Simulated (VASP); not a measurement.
**Rh: geometry relaxation (part 1 of 3)**

- system: Rh (P6₃/mmc, 2 atoms in the cell)
- method: Kohn-Sham DFT of a periodic cell, r2SCAN with rVV10, VASP PAW PBE potentials, recommended, no spin polarisation (VASP 6.6.1)

The structure derives from a Materials Project entry.

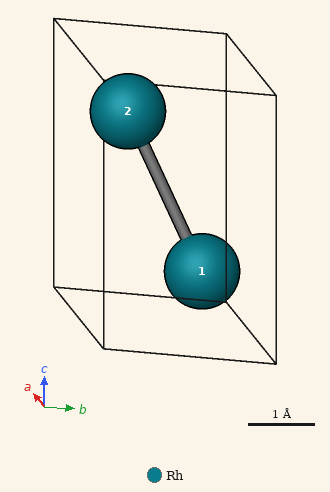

*The starting structure (ball-and-stick view of the cell of the calculation, seen at an oblique angle; atoms are numbered from 1 in the order of the input).*

Near neighbours in the crystal (not all of them lie inside the picture): Rh has 12 Rh at 2.72 to 2.73 Å.

### Key numbers

| quantity | value |
| --- | --- |
| outcome | converged |
| space group (tolerance 0.01 Å) | P6₃/mmc (194) |
| electrons treated | 30 |
| free energy | −47.5806 eV |
| Fermi energy | 11.889 eV |
| gap on the k-point mesh | none (metallic) |
| pressure | 0.02 GPa |
| final volume | 27.40 Å³ |
| largest force (length of the vector) at the end | under 0.001 eV/Å |
| final cell | a = 2.694 Å, b = 2.694 Å, c = 4.357 Å, α = 90.00°, β = 90.00°, γ = 120.00° |
| hardware | 1 thread of Intel Xeon (Sapphire Rapids), 64 GiB of memory available, shared host |

### INCAR
```
PREC     = Accurate       # precision mode
ENCUT    = 600            # plane-wave cutoff, eV
EDIFF    = 1E-6           # SCF threshold, eV
ISMEAR   = 1              # smearing method
SIGMA    = 0.1            # smearing width, eV
LREAL    = F              # projectors in reciprocal space
LASPH    = T              # aspherical terms in the spheres
NELM     = 60             # most SCF steps
ALGO     = Normal         # electronic algorithm
ISIF     = 3              # what is computed and relaxed
LWAVE    = F              # write WAVECAR
LCHARG   = F              # write CHGCAR
METAGGA  = R2SCAN         # meta-GGA
LMIXTAU  = T            
LUSE_VDW = T            
IVDW_NL  = 2            
BPARAM   = 11.95        
CPARAM   = 0.0093       
IBRION   = 2              # ionic algorithm
NSW      = 40             # ionic steps
EDIFFG   = -0.01          # ionic threshold
```

### KPOINTS
```
Automatic mesh
0
Gamma
  11 11 6
```

### POSCAR
```
Rh
1.0
    2.7309790422      0.0000000000      0.0000000000
   -1.3654895211      2.3650972278      0.0000000000
    0.0000000000      0.0000000000      4.4284890000
Rh
2
Direct
    0.3333333333      0.6666666667      0.2500000000
    0.6666666667      0.3333333333      0.7500000000
```

Command:
```bash
cat potpaw_PBE.64/Rh_pv/POTCAR > POTCAR
mpirun -np 1 vasp_std > vasp.out
```

### OSZICAR
```
N       E                     dE             d eps       ncg     rms          rms(c)
DAV:   1     0.317348656109E+03    0.31735E+03   -0.21517E+04  2440   0.207E+03
DAV:   2    -0.485536285320E+02   -0.36590E+03   -0.35699E+03  2558   0.567E+02
DAV:   3    -0.575031363912E+02   -0.89495E+01   -0.87435E+01  2618   0.966E+01
DAV:   4    -0.575775229330E+02   -0.74387E-01   -0.74316E-01  2776   0.871E+00
DAV:   5    -0.575786892371E+02   -0.11663E-02   -0.11663E-02  2685   0.112E+00    0.171E+01
DAV:   6    -0.487309641935E+02    0.88477E+01   -0.13632E+01  2483   0.434E+01    0.358E+00
DAV:   7    -0.471158089707E+02    0.16152E+01   -0.56808E-01  2495   0.908E+00    0.159E+00
DAV:   8    -0.483452193627E+02   -0.12294E+01   -0.84718E-01  2465   0.771E+00    0.204E+00
DAV:   9    -0.475416992766E+02    0.80352E+00   -0.14647E-01  2507   0.465E+00    0.948E-01
DAV:  10    -0.474805966872E+02    0.61103E-01   -0.46519E-02  2513   0.226E+00    0.898E-01
DAV:  11    -0.475150359831E+02   -0.34439E-01   -0.16519E-02  2564   0.112E+00    0.354E-01
DAV:  12    -0.475298094243E+02   -0.14773E-01   -0.48468E-03  2528   0.572E-01    0.182E-01
DAV:  13    -0.475367506375E+02   -0.69412E-02   -0.10665E-02  2570   0.944E-01    0.235E-01
DAV:  14    -0.475364136652E+02    0.33697E-03   -0.63838E-04  2567   0.258E-01    0.174E-01
DAV:  15    -0.475362525614E+02    0.16110E-03   -0.12797E-04  2630   0.864E-02    0.128E-01
DAV:  16    -0.475362444085E+02    0.81529E-05   -0.60153E-04  2585   0.254E-01    0.131E-02
DAV:  17    -0.475363434551E+02   -0.99047E-04   -0.81313E-05  2555   0.709E-02    0.897E-03
DAV:  18    -0.475363486471E+02   -0.51920E-05   -0.13543E-05  2633   0.313E-02    0.129E-02
DAV:  19    -0.475363417660E+02    0.68810E-05   -0.72471E-06  2555   0.238E-02    0.132E-03
DAV:  20    -0.475363437428E+02   -0.19768E-05   -0.23360E-07  1285   0.397E-03    0.119E-03
DAV:  21    -0.475363430153E+02    0.72753E-06   -0.52306E-08  1252   0.231E-03
   1 F= -.47536343E+02 E0= -.47536291E+02  d E =-.475363E+02
       N       E                     dE             d eps       ncg     rms          rms(c)
DAV:   1    -0.595408270096E+02   -0.12004E+02   -0.22119E+02  2555   0.182E+02    0.383E+01
DAV:   2    -0.474044547780E+02    0.12136E+02   -0.33222E+01  2522   0.672E+01    0.723E+00
DAV:   3    -0.472288165787E+02    0.17564E+00   -0.11299E+00  2618   0.116E+01    0.462E+00
DAV:   4    -0.472233069309E+02    0.55096E-02   -0.24309E-01  2576   0.503E+00    0.236E+00
DAV:   5    -0.472050198021E+02    0.18287E-01   -0.19946E-01  2462   0.546E+00    0.777E-01
DAV:   6    -0.472543098753E+02   -0.49290E-01   -0.11939E-01  2462   0.432E+00    0.295E-01
DAV:   7    -0.472727932172E+02   -0.18483E-01   -0.10890E-02  2444   0.126E+00    0.166E-01
DAV:   8    -0.472738067215E+02   -0.10135E-02   -0.81045E-04  2782   0.247E-01    0.325E-02
DAV:   9    -0.472738163435E+02   -0.96221E-05   -0.54874E-05  2513   0.851E-02    0.638E-03
DAV:  10    -0.472738252367E+02   -0.88931E-05   -0.78821E-06  2573   0.307E-02    0.340E-03
DAV:  11    -0.472738237925E+02    0.14442E-05   -0.11994E-06  1438   0.125E-02    0.967E-04
DAV:  12    -0.472738265662E+02   -0.27737E-05   -0.75219E-08  1309   0.303E-03    0.262E-04
DAV:  13    -0.472738250562E+02    0.15099E-05   -0.34450E-08  1258   0.236E-03    0.252E-04
DAV:  14    -0.472738255713E+02   -0.51508E-06   -0.41136E-09  1255   0.712E-04
   2 F= -.47273826E+02 E0= -.47273656E+02  d E =0.262517E+00
       N       E                     dE             d eps       ncg     rms          rms(c)
DAV:   1    -0.544873974485E+02   -0.72136E+01   -0.12559E+02  2528   0.150E+02    0.186E+01
DAV:   2    -0.474808802943E+02    0.70065E+01   -0.20815E+01  2519   0.495E+01    0.738E+00
DAV:   3    -0.475168449401E+02   -0.35965E-01   -0.28322E-01  2582   0.563E+00    0.467E+00
DAV:   4    -0.474689104804E+02    0.47934E-01   -0.23795E-01  2564   0.463E+00    0.910E-01
DAV:   5    -0.475665012286E+02   -0.97591E-01   -0.31577E-02  2508   0.195E+00    0.574E-01
DAV:   6    -0.475716687808E+02   -0.51676E-02   -0.85110E-03  2669   0.911E-01    0.177E-01
DAV:   7    -0.475787831617E+02   -0.71144E-02   -0.11650E-02  2480   0.125E+00    0.992E-02
DAV:   8    -0.475805392176E+02   -0.17561E-02   -0.15119E-03  2474   0.407E-01    0.430E-02
DAV:   9    -0.475805470640E+02   -0.78464E-05   -0.33752E-05  2710   0.544E-02    0.163E-02
DAV:  10    -0.475805580396E+02   -0.10976E-04   -0.25522E-06  2314   0.163E-02    0.757E-03
DAV:  11    -0.475805554822E+02    0.25575E-05   -0.42847E-07  1336   0.818E-03    0.412E-03
DAV:  12    -0.475805575991E+02   -0.21169E-05   -0.27019E-07  1264   0.572E-03    0.820E-04
DAV:  13    -0.475805579374E+02   -0.33834E-06   -0.48104E-08  1258   0.248E-03
   3 F= -.47580558E+02 E0= -.47580464E+02  d E =-.442149E-01
       N       E                     dE             d eps       ncg     rms          rms(c)
DAV:   1    -0.475817843964E+02   -0.12268E-02   -0.20523E-02  2525   0.183E+00    0.241E-01
DAV:   2    -0.475806047965E+02    0.11796E-02   -0.36806E-03  2522   0.666E-01    0.412E-02
DAV:   3    -0.475806125470E+02   -0.77505E-05   -0.54759E-05  2552   0.785E-02    0.248E-02
DAV:   4    -0.475806059581E+02    0.65889E-05   -0.39815E-05  2570   0.611E-02    0.145E-02
DAV:   5    -0.475806287957E+02   -0.22838E-04   -0.13932E-05  2486   0.397E-02    0.279E-03
DAV:   6    -0.475806249730E+02    0.38227E-05   -0.11903E-06  1674   0.114E-02    0.224E-03
DAV:   7    -0.475806276918E+02   -0.27188E-05   -0.10833E-06  1534   0.113E-02    0.707E-04
DAV:   8    -0.475806273578E+02    0.33403E-06   -0.63604E-08  1216   0.252E-03
   4 F= -.47580627E+02 E0= -.47580533E+02  d E =-.442843E-01
       N       E                     dE             d eps       ncg     rms          rms(c)
DAV:   1    -0.475810752028E+02   -0.44751E-03   -0.80539E-03  2522   0.115E+00    0.151E-01
DAV:   2    -0.475806115168E+02    0.46369E-03   -0.14414E-03  2519   0.417E-01    0.259E-02
DAV:   3    -0.475806163907E+02   -0.48739E-05   -0.21492E-05  2567   0.493E-02    0.155E-02
DAV:   4    -0.475806131534E+02    0.32373E-05   -0.15722E-05  2567   0.386E-02    0.904E-03
DAV:   5    -0.475806237565E+02   -0.10603E-04   -0.54781E-06  2483   0.250E-02    0.178E-03
DAV:   6    -0.475806216643E+02    0.20922E-05   -0.45507E-07  1255   0.707E-03    0.139E-03
DAV:   7    -0.475806231093E+02   -0.14450E-05   -0.43575E-07  1219   0.708E-03    0.428E-04
DAV:   8    -0.475806228561E+02    0.25322E-06   -0.27107E-08  1216   0.169E-03
   5 F= -.47580623E+02 E0= -.47580527E+02  d E =-.442798E-01
       N       E                     dE             d eps       ncg     rms          rms(c)
DAV:   1    -0.475832691866E+02   -0.26461E-02   -0.53897E-02  2525   0.278E+00    0.358E-01
DAV:   2    -0.475806129149E+02    0.26563E-02   -0.78658E-03  2528   0.993E-01    0.767E-02
DAV:   3    -0.475805951307E+02    0.17784E-04   -0.19338E-04  2567   0.140E-01    0.391E-02
DAV:   4    -0.475805896488E+02    0.54819E-05   -0.73086E-05  2585   0.823E-02    0.179E-02
DAV:   5    -0.475805952648E+02   -0.56160E-05   -0.39849E-05  2456   0.692E-02    0.625E-03
DAV:   6    -0.475806014865E+02   -0.62217E-05   -0.16238E-05  2516   0.450E-02    0.201E-03
DAV:   7    -0.475806038551E+02   -0.23686E-05   -0.42543E-06  2489   0.220E-02    0.129E-03
DAV:   8    -0.475806041826E+02   -0.32748E-06   -0.18534E-07  1234   0.382E-03
   6 F= -.47580604E+02 E0= -.47580467E+02  d E =0.186734E-04
       N       E                     dE             d eps       ncg     rms          rms(c)
DAV:   1    -0.475815678710E+02   -0.96402E-03   -0.18801E-02  2525   0.164E+00    0.213E-01
DAV:   2    -0.475806306681E+02    0.93720E-03   -0.27243E-03  2528   0.586E-01    0.450E-02
DAV:   3    -0.475806344158E+02   -0.37478E-05   -0.68061E-05  2567   0.830E-02    0.227E-02
DAV:   4    -0.475806325330E+02    0.18828E-05   -0.25229E-05  2582   0.484E-02    0.106E-02
DAV:   5    -0.475806435928E+02   -0.11060E-04   -0.13948E-05  2456   0.409E-02    0.368E-03
DAV:   6    -0.475806408058E+02    0.27869E-05   -0.61306E-06  2516   0.277E-02    0.139E-03
DAV:   7    -0.475806441461E+02   -0.33403E-05   -0.15766E-06  1726   0.137E-02    0.840E-04
DAV:   8    -0.475806439456E+02    0.20058E-06   -0.78600E-08  1219   0.274E-03
   7 F= -.47580644E+02 E0= -.47580531E+02  d E =-.210895E-04
       N       E                     dE             d eps       ncg     rms          rms(c)
DAV:   1    -0.475806473269E+02   -0.31808E-05   -0.62642E-05  2513   0.948E-02    0.123E-02
DAV:   2    -0.475806446194E+02    0.27075E-05   -0.91566E-06  2471   0.340E-02    0.263E-03
DAV:   3    -0.475806442159E+02    0.40347E-06   -0.21581E-07  1216   0.482E-03
   8 F= -.47580644E+02 E0= -.47580530E+02  d E =-.213599E-04
       N       E                     dE             d eps       ncg     rms          rms(c)
DAV:   1    -0.475808748162E+02   -0.23020E-03   -0.76934E-03  2510   0.828E-01    0.990E-02
DAV:   2    -0.475806555978E+02    0.21922E-03   -0.36334E-04  2522   0.205E-01    0.367E-02
DAV:   3    -0.475806490166E+02    0.65812E-05   -0.73322E-05  2602   0.778E-02    0.106E-02
DAV:   4    -0.475806459959E+02    0.30206E-05   -0.10244E-05  2590   0.334E-02    0.478E-03
DAV:   5    -0.475806485137E+02   -0.25177E-05   -0.48694E-06  2477   0.232E-02    0.268E-03
DAV:   6    -0.475806478294E+02    0.68425E-06   -0.23147E-06  2161   0.179E-02
   9 F= -.47580648E+02 E0= -.47580503E+02  d E =-.361347E-05
```

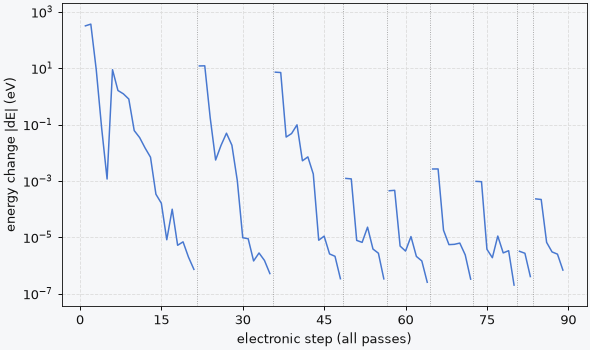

*Convergence of the self-consistent field: energy change |dE| against the electronic step. Each stretch between dotted lines is the SCF of one geometry step of a relaxation.*

The 9 ionic steps take 3 to 21 electronic steps each. The density is held fixed in the first few steps, and dE rises again when its update begins.

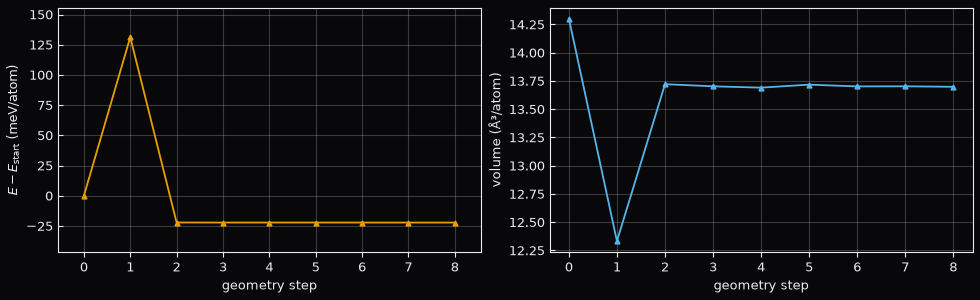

*Progress of the relaxation, step by step (steps are counted from 0).*

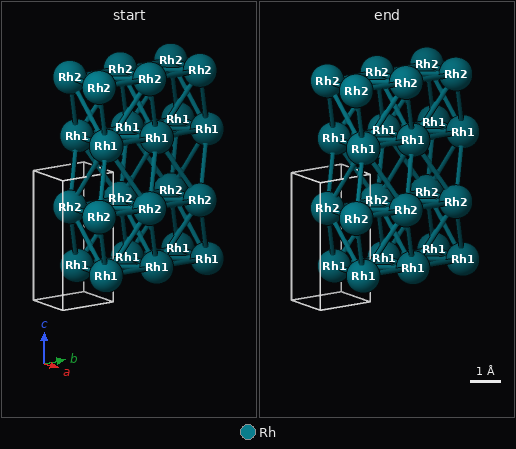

*Before (left) and after (right) the relaxation, at one scale (ball-and-stick view of the cell of the calculation, repeated 2 × 3 × 2, seen slightly off an axis).*

After 8 geometry steps the energy has fallen by 22.2 meV per atom. All forces vanish by symmetry, so only the cell relaxes. The atoms keep their places relative to the cell (all moves are under 0.005 Å). The drawn cell changes as follows: a = b 2.731 → 2.694 Å (−1.3 %), c 4.428 → 4.357 Å (−1.6 %); the volume changes by −4.2 %. Distances before and after: Rh1–Rh2 2.718 → 2.677 Å, Rh1–Rh1 2.731 → 2.694 Å. The space group stays P6_3/mmc (No. 194). (Atoms are counted from 1 in the order of the input.)

### Parts of OUTCAR
```
PREC = Accurate
   ENCUT = 600
   EDIFF = 1E-6
   ISMEAR = 1
   LREAL = F
   LASPH = T
   NELM = 60
   ISIF = 3
   METAGGA = R2SCAN
   IVDW_NL = 2
   BPARAM = 11.95
   IBRION = 2
   NSW = 40
   EDIFFG = -0.01

 ion  position               nearest neighbor table
   1  0.333  0.667  0.250-   2 2.72   2 2.72   2 2.72   2 2.72   2 2.72   2 2.72
   2  0.667  0.333  0.750-   1 2.72   1 2.72   1 2.72   1 2.72   1 2.72   1 2.72

  LATTYP: Found a hexagonal cell.
 ALAT       =     2.7309790422
 C/A-ratio  =     1.6215756077

  Lattice vectors:

 A1 = (   2.7309790422,   0.0000000000,   0.0000000000)
 A2 = (  -1.3654895211,   2.3650972278,   0.0000000000)
 A3 = (   0.0000000000,   0.0000000000,   4.4284890000)

Analysis of symmetry for initial positions (statically):
=====================================================================
 Subroutine PRICEL returns:
 Original cell was already a primitive cell.

 Routine SETGRP: Setting up the symmetry group for a
 hexagonal supercell.

 Subroutine GETGRP returns: Found 24 space group operations
 (whereof 12 operations were pure point group operations)
 out of a pool of 24 trial point group operations.

The static configuration has the point symmetry D_3d.
 The point group associated with its full space group is D_6h.

Analysis of symmetry for dynamics (positions and initial velocities):
=====================================================================
 Subroutine PRICEL returns:
 Original cell was already a primitive cell.

 Routine SETGRP: Setting up the symmetry group for a
 hexagonal supercell.

 Subroutine GETGRP returns: Found 24 space group operations
 (whereof 12 operations were pure point group operations)
 out of a pool of 24 trial point group operations.

The dynamic configuration has the point symmetry D_3d.
 The point group associated with its full space group is D_6h.

 Subroutine INISYM returns: Found 24 space group operations
 (whereof 12 operations are pure point group operations),
 and found     1 'primitive' translations

----------------------------------------------------------------------------------------

                                     Primitive cell

  volume of cell :      28.6037

  direct lattice vectors                    reciprocal lattice vectors
     2.730979042  0.000000000  0.000000000     0.366169049  0.211407799  0.000000000
    -1.365489521  2.365097228  0.000000000     0.000000000  0.422815599  0.000000000
     0.000000000  0.000000000  4.428489000     0.000000000  0.000000000  0.225810655

  length of vectors
     2.730979042  2.730979042  4.428489000     0.422815599  0.422815599  0.225810655

  position of ions in fractional coordinates (direct lattice)
     0.333333333  0.666666667  0.250000000
     0.666666667  0.333333333  0.750000000

  ion indices of the primitive-cell ions
   primitive index   ion index
                 1           1
                 2           2

----------------------------------------------------------------------------------------

 KPOINTS: Automatic mesh

Automatic generation of k-mesh.
 Grid dimensions read from file:
 generate k-points for:   11   11    6

 Generating k-lattice:
```
